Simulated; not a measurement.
# How KI expands on heating

KI in the cubic space group Fm3̄m, with a = 7.181 Å. Computed with PBE phonons in the quasi-harmonic approximation.

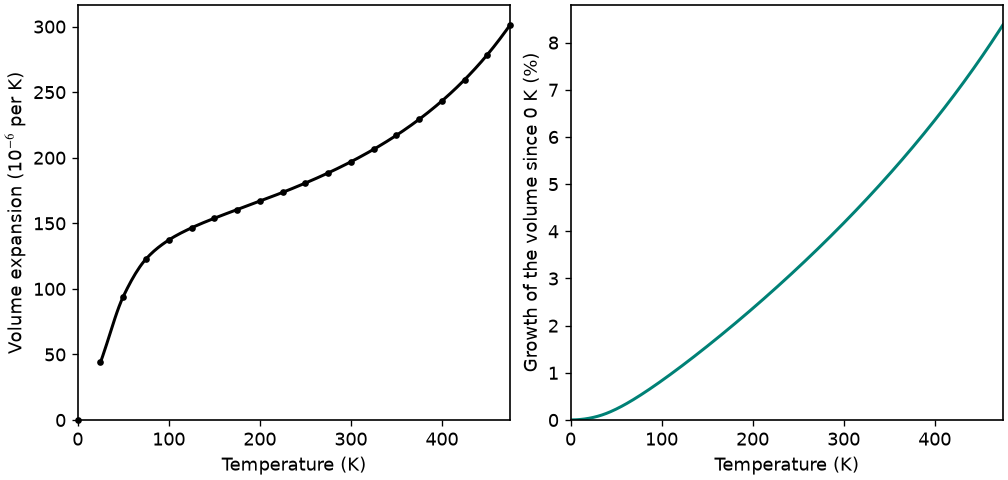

At 300 K the volume grows by 196.8 × 10⁻⁶ per kelvin, which is 65.6 × 10⁻⁶ for a length. From 0 to 475 K the volume grows by 8.38 % in all. The quasi-harmonic approximation behind this lets the phonons depend on the volume and on nothing else, which fails near melting.

Wall times in the study that this comes from, which may hold more runs than are used here (unnamed code, PBE, KI, 2 atoms, k-mesh 8×8×8), all on 8 threads of Arm Neoverse V1, shared host:

| run | cutoff | q-mesh | wall time |
| --- | --- | --- | --- |
| cell relaxation | 420 eV | – | 3 s |
| DFPT phonons and thermal expansion | 487.2 eV | 4×4×4 | 23 min |
